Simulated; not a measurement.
# Single-point calculation, with input and output: C2H4OSi

C2H4OSi, computed with RKS wB97M-V/def2-TZVPP.

The geometry comes from this level: PBE0-D4/def2-TZVP.

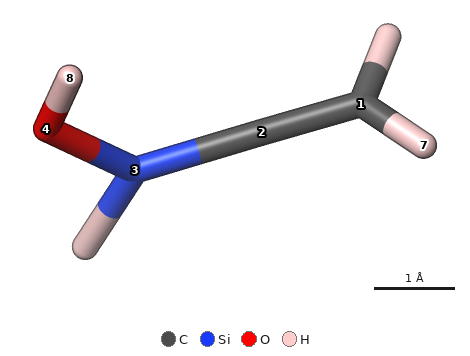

Figure 1. The structure (stick view, seen at a tilt; atoms are numbered from 1 in the order of the input). Bond lengths as drawn: C–C 1.31 Å, C–H 1.09 Å, C–Si 1.67 Å, H–O 0.96 Å, H–Si 1.47 Å and O–Si 1.63 Å.

### Input file
```yaml
crystal:
  periodic: [false, false, false]
  atoms:
    - {symbol: C, position_ang: [0.821355, 1.085600, -0.160973]}
    - {symbol: C, position_ang: [0.469138, -0.156574, 0.056545]}
    - {symbol: Si, position_ang: [0.045977, -1.747277, 0.338560]}
    - {symbol: O, position_ang: [-1.474042, -2.346660, 0.354651]}
    - {symbol: H, position_ang: [1.041119, 1.464015, -1.160769]}
    - {symbol: H, position_ang: [0.986728, -2.836838, 0.612678]}
    - {symbol: H, position_ang: [0.920295, 1.813916, 0.645634]}
    - {symbol: H, position_ang: [-2.185322, -1.724656, 0.186265]}
basis:
  gaussian: {orbitals: def2-TZVPP}
hamiltonian: {xc: {name: wB97M-V}}
```

Machine: 2 threads of Arm Neoverse V2, 23 GiB of memory available, shared host.

Command:
```bash
dft run in.yaml --threads 2 --pin off --events-out ev --progress --plain --max-ram 4352MiB
```

### Output
```
Functional definition: wB97M-V
  name "wB97M-V"
  cite "Mardirossian & Head-Gordon, J. Chem. Phys. 144, 214110 (2016) doi:10.1063/1.4952647"
  cite "Becke, J. Chem. Phys. 107, 8554 (1997) doi:10.1063/1.475007"
  cite "Vydrov & Van Voorhis, J. Chem. Phys. 133, 244103 (2010) doi:10.1063/1.3521275"
  # Of w^i u^j: cxij and so on, Table III.
  parameter omega = 0.3/bohr
  parameter cx = 0.15
  parameter cx01 = 1.007
  parameter cx10 = 0.259
  parameter css00 = 0.443
  parameter css04 = -1.437
  parameter css10 = -4.535
  parameter css20 = -3.390
  parameter css43 = 4.278
  parameter cos00 = 1.000
  parameter cos10 = 1.358
  parameter cos20 = 2.924
  parameter cos21 = -8.812
  parameter cos60 = -1.390
  parameter cos61 = 9.142
  parameter b = 6.0
  parameter c = 0.01
  gx(w, u) = 1 - cx + cx01*u + cx10*w
  gss(w, u) = css00 + css04*u^4 + css10*w + css20*w^2 + css43*w^4*u^3
  gos(w, u) = cos00 + cos10*w + (cos20 + cos21*u)*w^2 + (cos60 + cos61*u)*w^6
  exchange = spin_sum(e_x_unif_sr(omega)*gx(b97_w, b97_u_x)) + cx*exact_x_sr(omega) + exact_x_lr(omega)
  correlation = spin_sum(e_c_pw_mod_same_spin*gss(b97_w, b97_u_same))
      + integral(e_c_pw_mod_opposite_spin*gos(b97_w_opposite, b97_u_opposite)) + vv10(b, c)
1038 factors; their error is unknown
241 factors; integrals over basis functions are off by at most 1.1e-5 eV
mean field evaluation 1: about -12054.8262 eV, gradient 6.0e1 eV
mean field evaluation 2: about -12055.0153 eV, gradient 6.0e1 eV
mean field evaluation 4: about -12062.1467 eV, gradient 1.4e0 eV
mean field evaluation 8: about -12062.1596 eV, gradient 7.7e-2 eV
mean field evaluation 16: about -12062.1628 eV, gradient 4.6e-5 eV
mean field -12062.16276743 eV, -443.2763056755 hartree, gradient 4.6e-5 eV, S^2 0.000000; 0 other end points of the search recorded, 0 dependent functions left out
reference -12062.16281477 eV, -443.2763074152 hartree; 19, 19 occupied and 172, 172 virtual orbitals, 1038 factors
Total energy: -12062.16281477 eV, -443.2763074152 hartree
```

### Summary

```tsv
quantity	value
outcome	converged
total energy	−12062.1628 eV
SCF solution under orbital rotations	stable
wall time	8.5 s (CPU time 16 s)
peak memory	0.49 GiB
```
